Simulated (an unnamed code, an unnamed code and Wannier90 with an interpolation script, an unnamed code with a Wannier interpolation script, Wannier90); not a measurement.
A series of runs on ZnSe (Stilleite).

The structure is cubic, space group F-43m (No. 216). The conventional cell has a = 5.668 Å, b = 5.668 Å, c = 5.668 Å, α = 90.00°, β = 90.00°, γ = 90.00°. Zn has 4 Se at 2.45 Å nearest. Nearest to Se lie 4 Zn at 2.45 Å. Farther neighbours and most contacts between anions are not listed.

```xyz
2
Lattice="0.0000 2.8338 2.8338 2.8338 0.0000 2.8338 2.8338 2.8338 0.0000" Properties=species:S:1:pos:R:3 pbc="T T T"
Zn    0.0000    0.0000    0.0000
Se    4.2507    4.2507    4.2507
```

Geometry: measured cell, hydrostatic strain, ions relaxed with LDA. PAW set soft_2, made with PBE.

Wannier-interpolated G0W0 bands on LDA under hydrostatic strain (6×6×6 mesh, 209 empty bands, screening to 160 eV); levels count from the valence top. The strain is equal on all axes where it is called hydrostatic, and the count of bands follows a fixed energy. Program: unnamed code.

```csv
run,strain (%),LDA gap (eV),G0W0 gap (eV)
-2 %,-2,1.277,2.546
-1 %,-1,1.151,2.377
+0 %,0,1.029,2.207
+2 %,2,0.799,1.861
```

Q: Fit the last column against the strain by a straight line and predict the withheld run, +1 % (strain = 1). How good is the prediction?

Least squares: the means are x = -0.25 and y = 2.248 eV; Σ(x − x̄)(y − ȳ) = -1.499 and Σ(x − x̄)² = 8.75, so the slope is -0.1713.

G0W0: 2.205 −0.1713 x eV, with an r.m.s. residual of 0.001 eV. It predicts 2.034 eV; the run gave 2.035 eV, a miss of +0.001 eV, 0 % of the range of the series. The prediction is good.

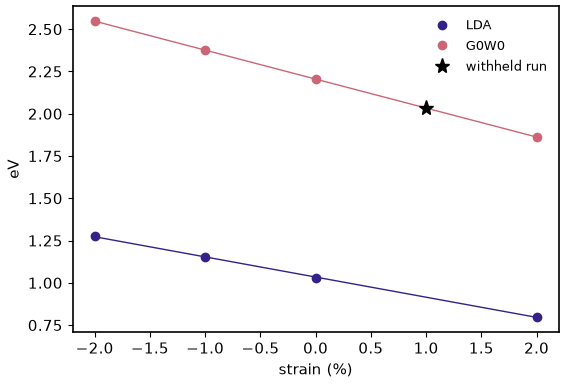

The fit and the withheld run.

The slopes are −119 (LDA) and −171 (G0W0) meV per % of length; a third of that, times 100, is the volume deformation potential of the gap, -5.7 eV in G0W0.

Limits: not at the basis limit; no spin-orbit coupling.

Measured cost of this study's runs, whether or not they are used above (LDA, ZnSe, 2 atoms), on shared hosts:

| program | run | k-mesh | cutoff | empty bands | screening cutoff | frequencies | hardware | runs | wall time |
| --- | --- | --- | --- | --- | --- | --- | --- | --- | --- |
| unnamed code | SCF and bands | 6×6×6 | 420 eV | – | – | – | 14 threads of Arm Neoverse V2 | 10 | 0.55 to 1.6 s each |
| unnamed code | SCF and Wannier overlaps | 6×6×6 | 420 eV | – | – | – | 14 threads of Arm Neoverse V2 | 5 | 4.9 to 5.6 s each |
| unnamed code | G0W0 | 6×6×6 | 420 eV | 209 | 160 eV | contour deformation | 14 threads of Arm Neoverse V2 | 1 | 71 s |
| unnamed code | relaxation of atoms | 8×8×8 | 420 eV | – | – | – | 14 threads of Arm Neoverse V2 | 4 | 0.42 to 0.44 s each |
| unnamed code | SCF | 8×8×8 | 420 eV | – | – | – | 14 threads of Arm Neoverse V2 | 4 | 0.43 to 0.47 s each |
| unnamed code | G0W0 | 6×6×6 | 420 eV | 215 | 160 eV | contour deformation | 14 threads of Arm Neoverse V2 | 1 | 71 s |
| unnamed code | G0W0 | 6×6×6 | 420 eV | 202 | 160 eV | contour deformation | 14 threads of Arm Neoverse V2 | 1 | 62 s |
| unnamed code | G0W0 | 6×6×6 | 420 eV | 221 | 160 eV | contour deformation | 14 threads of Arm Neoverse V2 | 1 | 75 s |
| unnamed code | G0W0 | 6×6×6 | 420 eV | 196 | 160 eV | contour deformation | 14 threads of Arm Neoverse V2 | 1 | 57 s |

Each time is that of one step. Some steps read the files of earlier runs, which need not all be listed here.

[Paths, hosts, dates, memory and timing lines, banners, echoed tables and standing remarks are left out of the program output.]

[Logs are printed without paths, hosts, clocks, repeated set-up lines and the standing remarks that a program may print on its own settings, such as how far it seeks lower states.]

[Runs of the session that timed out or met a known fault of the program may be left out.]

[Hosts, paths, dates, database ids (printed as entryN), source tags and the programs' standing remarks are cut or masked in the printed files.]
